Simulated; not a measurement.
# As2+ (doublet): one geometry, many settings

What do other methods and options give for As2+ (doublet) at this geometry, and how long do they take?

Program: an electronic-structure code, Gaussian basis. Level of theory: the settings change from run to run. These are calculated values, not measurements.

12 further runs of the same task are left out: 5 that didn't finish, 7 set aside as unsound or not needed. Runs told in other sessions of the task aren't counted.

## 1. The system

The geometry is a PBE0/def2-TZVP stationary point (not a proven minimum) of the parent state, kept for this charge and spin. No spin-orbit coupling is included. The filled d shell of As may be among the frozen orbitals whatever the setting's name suggests.

2 atoms, charge 1, spin multiplicity 2.

Atoms are counted from 1 here; the program's logs count them from 0.

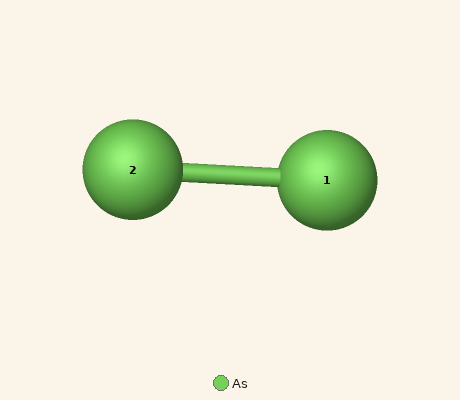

The structure; arsenic green; atoms are numbered from 1 in the order of the file.

## 2. CASSCF(7,4)/cc-pVDZ

Input file in.yaml:

```yaml
crystal:
  periodic: [false, false, false]
  atoms:
    - {symbol: As, position_ang: [0.000000, 0.000000, 0.000000]}
    - {symbol: As, position_ang: [0.000000, 0.000000, 2.089000]}
basis:
  gaussian: {orbitals: cc-pVDZ}
total_charge: 1
magnetization: {spin_polarized: false, initial_magnetization: 1}
correlation: {active_space: {window: {electrons: 7, orbitals: 4}}}
scf: {lower_state_search: off}
```

Run with:

```
> dft run in.yaml --threads 1 --pin off --events-out ev --progress --plain --max-ram 2393MiB
```

The program printed:

```text
Functional definition: HF
  name "HF"
  cite "Fock, Z. Phys. 61, 126 (1930) doi:10.1007/BF01340294"
  parent pbe
  exchange = exact_x
  correlation = 0
these checks for a lower state are left out or cut short: stability, starts, cluster_reference, orbital_swaps, neighbouring_geometries, increment
658 factors; integrals over basis functions are off by at most 7.3e-4 eV
mean field evaluation 1: about -121579.9448 eV, gradient 7.8e0 eV
mean field evaluation 2: about -121579.9481 eV, gradient 7.8e0 eV
mean field evaluation 4: about -121580.2455 eV, gradient 5.2e-1 eV
mean field evaluation 8: about -121580.2484 eV, gradient 7.1e-7 eV
mean field -121580.24838073 eV, -4467.9917179398 hartree, gradient 2.3e-6 eV, S^2 0.750000; 0 other end points of the search recorded, 0 dependent functions left out
reference -121580.24838073 eV, -4467.9917179398 hartree; 33, 32 occupied and 21, 22 virtual orbitals, 658 factors
state -121581.23921929 eV, -4468.0281305852 hartree
Total energy: -121581.23921929 eV, -4468.0281305852 hartree
Checks for a lower state left out: stability, starts, cluster_reference, orbital_swaps, neighbouring_geometries, increment
```

It took 1.4 s on 1 thread of Intel Xeon Platinum 8488C, shared host.

From the report: 4 determinants; active occupations 2.00, 2.00, 2.00, 1.00.

## 3. MRCISD+Q(7,5)/STO-3G

Input file in.yaml:

```yaml
crystal:
  periodic: [false, false, false]
  atoms:
    - {symbol: As, position_ang: [0.000000, 0.000000, 0.000000]}
    - {symbol: As, position_ang: [0.000000, 0.000000, 2.089000]}
basis:
  gaussian: {orbitals: STO-3G}
total_charge: 1
magnetization: {spin_polarized: false, initial_magnetization: 1}
correlation: {method: fic_mrcisd_q, electrons: outside_noble_gas, active_space: {window: {electrons: 7, orbitals: 5}, states: [{multiplicity: 2, weights: [1, 1, 0.5, 1]}], root: 0}}
```

Same command.

The program printed:

```text
Functional definition: HF
  name "HF"
  cite "Fock, Z. Phys. 61, 126 (1930) doi:10.1007/BF01340294"
  parent pbe
  exchange = exact_x
  correlation = 0
429 factors; integrals over basis functions are off by at most 3.3e-8 eV
mean field evaluation 1: about -120228.7254 eV, gradient 2.9e0 eV
mean field evaluation 2: about -120228.7319 eV, gradient 2.9e0 eV
mean field evaluation 4: about -120228.7602 eV, gradient 4.4e-2 eV
mean field evaluation 8: about -120228.7602 eV, gradient 1.6e-6 eV
mean field evaluation 16: about -120228.0253 eV, gradient 4.7e-3 eV
mean field evaluation 32: about -120228.3942 eV, gradient 1.1e0 eV
mean field -120228.76016660 eV, -4418.3254421418 hartree, gradient 1.6e-6 eV, S^2 0.750000; 11 other end points of the search recorded, 0 dependent functions left out
reference -120228.76016660 eV, -4418.3254421418 hartree; 33, 32 occupied and 3, 4 virtual orbitals, 429 factors
state -120229.79968881 eV, -4418.3636438784 hartree
state -120229.40343184 eV, -4418.3490817036 hartree
state -120229.01038103 eV, -4418.3346373526 hartree
state -120226.49333381 eV, -4418.2421375733 hartree
contracted CI cycle   1: correlation 0.00000000 eV, 0.0000000000 hartree, residual 6.28e0 eV
contracted CI cycle   2: correlation -1.39377469 eV, -0.0512202752 hartree, residual 1.37e0 eV
contracted CI cycle   3: correlation -1.46873517 eV, -0.0539750219 hartree, residual 3.67e-1 eV
contracted CI cycle   4: correlation -1.47320402 eV, -0.0541392492 hartree, residual 1.32e-1 eV
contracted CI cycle   5: correlation -1.47393915 eV, -0.0541662647 hartree, residual 3.99e-2 eV
contracted CI cycle   6: correlation -1.47401893 eV, -0.0541691966 hartree, residual 1.30e-2 eV
contracted CI cycle   7: correlation -1.47402613 eV, -0.0541694612 hartree, residual 3.05e-3 eV
contracted CI cycle   8: correlation -1.47402646 eV, -0.0541694733 hartree, residual 7.16e-4 eV
contracted CI cycle   9: correlation -1.47402648 eV, -0.0541694741 hartree, residual 1.68e-4 eV
state -120229.79968881 eV, -4418.3636438784 hartree; corrected -120231.36751581 eV, -4418.4212604582 hartree
contracted CI cycle   1: correlation 0.00000000 eV, 0.0000000000 hartree, residual 7.49e0 eV
contracted CI cycle   2: correlation -1.98597097 eV, -0.0729830869 hartree, residual 2.05e0 eV
contracted CI cycle   3: correlation -2.23276727 eV, -0.0820526839 hartree, residual 9.94e-1 eV
contracted CI cycle   4: correlation -2.27670744 eV, -0.0836674553 hartree, residual 4.61e-1 eV
contracted CI cycle   5: correlation -2.28543202 eV, -0.0839880778 hartree, residual 1.54e-1 eV
contracted CI cycle   6: correlation -2.28633160 eV, -0.0840211367 hartree, residual 4.48e-2 eV
contracted CI cycle   7: correlation -2.28640436 eV, -0.0840238106 hartree, residual 9.99e-3 eV
contracted CI cycle   8: correlation -2.28640891 eV, -0.0840239776 hartree, residual 3.63e-3 eV
contracted CI cycle   9: correlation -2.28640957 eV, -0.0840240018 hartree, residual 1.37e-3 eV
state -120229.40343184 eV, -4418.3490817036 hartree; corrected -120231.98223323 eV, -4418.4438509067 hartree
contracted CI cycle   1: correlation 0.00000000 eV, 0.0000000000 hartree, residual 7.81e0 eV
contracted CI cycle   2: correlation -2.01438174 eV, -0.0740271636 hartree, residual 1.92e0 eV
contracted CI cycle   3: correlation -2.20484817 eV, -0.0810266756 hartree, residual 7.21e-1 eV
contracted CI cycle   4: correlation -2.23005313 eV, -0.0819529411 hartree, residual 3.84e-1 eV
contracted CI cycle   5: correlation -2.23500539 eV, -0.0821349332 hartree, residual 1.30e-1 eV
contracted CI cycle   6: correlation -2.23557796 eV, -0.0821559746 hartree, residual 3.91e-2 eV
contracted CI cycle   7: correlation -2.23563099 eV, -0.0821579236 hartree, residual 1.03e-2 eV
contracted CI cycle   8: correlation -2.23563559 eV, -0.0821580926 hartree, residual 3.52e-3 eV
contracted CI cycle   9: correlation -2.23563621 eV, -0.0821581152 hartree, residual 1.36e-3 eV
state -120229.01038103 eV, -4418.3346373526 hartree; corrected -120231.46532623 eV, -4418.4248549248 hartree
contracted CI cycle   1: correlation 0.00000000 eV, 0.0000000000 hartree, residual 5.16e0 eV
contracted CI cycle   2: correlation -1.12585270 eV, -0.0413743236 hartree, residual 1.23e0 eV
contracted CI cycle   3: correlation -1.23735324 eV, -0.0454718930 hartree, residual 6.41e-1 eV
contracted CI cycle   4: correlation -1.27616887 eV, -0.0468983410 hartree, residual 3.65e-1 eV
contracted CI cycle   5: correlation -1.28307782 eV, -0.0471522401 hartree, residual 1.06e-1 eV
contracted CI cycle   6: correlation -1.28369246 eV, -0.0471748278 hartree, residual 3.13e-2 eV
contracted CI cycle   7: correlation -1.28378750 eV, -0.0471783205 hartree, residual 1.56e-2 eV
contracted CI cycle   8: correlation -1.28380249 eV, -0.0471788711 hartree, residual 5.17e-3 eV
contracted CI cycle   9: correlation -1.28380389 eV, -0.0471789229 hartree, residual 1.54e-3 eV
contracted CI cycle  10: correlation -1.28380403 eV, -0.0471789278 hartree, residual 6.19e-4 eV
state -120226.49333381 eV, -4418.2421375733 hartree; corrected -120227.99486528 eV, -4418.2973178371 hartree
Total energy: -120231.36751581 eV, -4418.4212604582 hartree
```

Wall time 3.2 s (1 thread of Intel Xeon Platinum 8488C, shared host).

From the report: 4 determinants; active occupations (of the averaged states) 1.99, 1.72, 1.49, 1.43, 0.38.

## 4. MRCISD+Q(3,3)/STO-3G

Input file in.yaml:

```yaml
crystal:
  periodic: [false, false, false]
  atoms:
    - {symbol: As, position_ang: [0.000000, 0.000000, 0.000000]}
    - {symbol: As, position_ang: [0.000000, 0.000000, 2.089000]}
basis:
  gaussian: {orbitals: STO-3G}
total_charge: 1
magnetization: {spin_polarized: false, initial_magnetization: 1}
correlation: {method: fic_mrcisd_q, electrons: outside_noble_gas, active_space: {window: {electrons: 3, orbitals: 3}}}
```

Launched as before.

The program printed (excerpt; [...] marks lines left out):

```text
Functional definition: HF
  name "HF"
  cite "Fock, Z. Phys. 61, 126 (1930) doi:10.1007/BF01340294"
  parent pbe
[...]
350 factors; integrals over basis functions are off by at most 1.0e-5 eV
[...]
mean field -120228.76008279 eV, -4418.3254390619 hartree, gradient 8.5e-7 eV, S^2 0.750000; 10 other end points of the search recorded, 0 dependent functions left out
reference -120228.76008279 eV, -4418.3254390619 hartree; 33, 32 occupied and 3, 4 virtual orbitals, 350 factors
state -120229.72216074 eV, -4418.3607947744 hartree
contracted CI cycle   1: correlation 0.00000000 eV, 0.0000000000 hartree, residual 6.39e0 eV
contracted CI cycle   2: correlation -1.43945643 eV, -0.0528990483 hartree, residual 1.31e0 eV
contracted CI cycle   3: correlation -1.51213126 eV, -0.0555697990 hartree, residual 2.63e-1 eV
contracted CI cycle   4: correlation -1.51469132 eV, -0.0556638793 hartree, residual 7.39e-2 eV
contracted CI cycle   5: correlation -1.51494744 eV, -0.0556732916 hartree, residual 1.85e-2 eV
contracted CI cycle   6: correlation -1.51496245 eV, -0.0556738431 hartree, residual 4.95e-3 eV
contracted CI cycle   7: correlation -1.51496352 eV, -0.0556738826 hartree, residual 1.59e-3 eV
contracted CI cycle   8: correlation -1.51496365 eV, -0.0556738872 hartree, residual 4.47e-4 eV
state -120229.72216074 eV, -4418.3607947744 hartree; corrected -120231.33422593 eV, -4418.4200370776 hartree
Total energy: -120231.33422593 eV, -4418.4200370776 hartree
```

Wall time 3.1 s (1 thread of Intel Xeon Platinum 8488C, shared host).

From the report: 2 determinants; active occupations 1.83, 1.00, 0.17.

## 5. CISD/cc-pVTZ

Input file in.yaml:

```yaml
crystal:
  periodic: [false, false, false]
  atoms:
    - {symbol: As, position_ang: [0.000000, 0.000000, 0.000000]}
    - {symbol: As, position_ang: [0.000000, 0.000000, 2.089000]}
basis:
  gaussian: {orbitals: cc-pVTZ}
total_charge: 1
magnetization: {spin_polarized: false, initial_magnetization: 1}
correlation: {active_space: {ras: {orbitals: [4, 1, 53], electrons: 9, max_holes: 2, max_particles: 2}, fixed_orbitals: true}}
scf: {lower_state_search: off}
output: {forces: true}
```

Launched as before.

The program printed (excerpt; [...] marks lines left out):

```text
Functional definition: HF
  name "HF"
  cite "Fock, Z. Phys. 61, 126 (1930) doi:10.1007/BF01340294"
  parent pbe
[...]
574 factors; integrals over basis functions are off by at most 1.0e-3 eV
[...]
mean field -121585.22873592 eV, -4468.1747426171 hartree, gradient 2.2e-6 eV, S^2 0.750000; 0 other end points of the search recorded, 0 dependent functions left out
reference -121585.22873592 eV, -4468.1747426171 hartree; 33, 32 occupied and 53, 54 virtual orbitals, 574 factors
state -121590.95112697 eV, -4468.3850366093 hartree
[...]
Total energy: -121590.95112697 eV, -4468.3850366093 hartree
Atom 0 at     0.000000     0.000000     0.000000 Å, force    -0.000000     0.000000    -2.923578 eV/Å
Atom 1 at     0.000000     0.000000     2.089000 Å, force     0.000000    -0.000000     2.923578 eV/Å
Dipole moment:    -0.000000    -0.000000     0.000000 e Å
Checks for a lower state left out: starts, cluster_reference, orbital_swaps, neighbouring_geometries, increment
```

Wall time 12 s (1 thread of Intel Xeon Platinum 8488C, shared host); peak memory 0.49 GiB.

From the report: 29,734 determinants.

(Continued in part 2 of 2.)
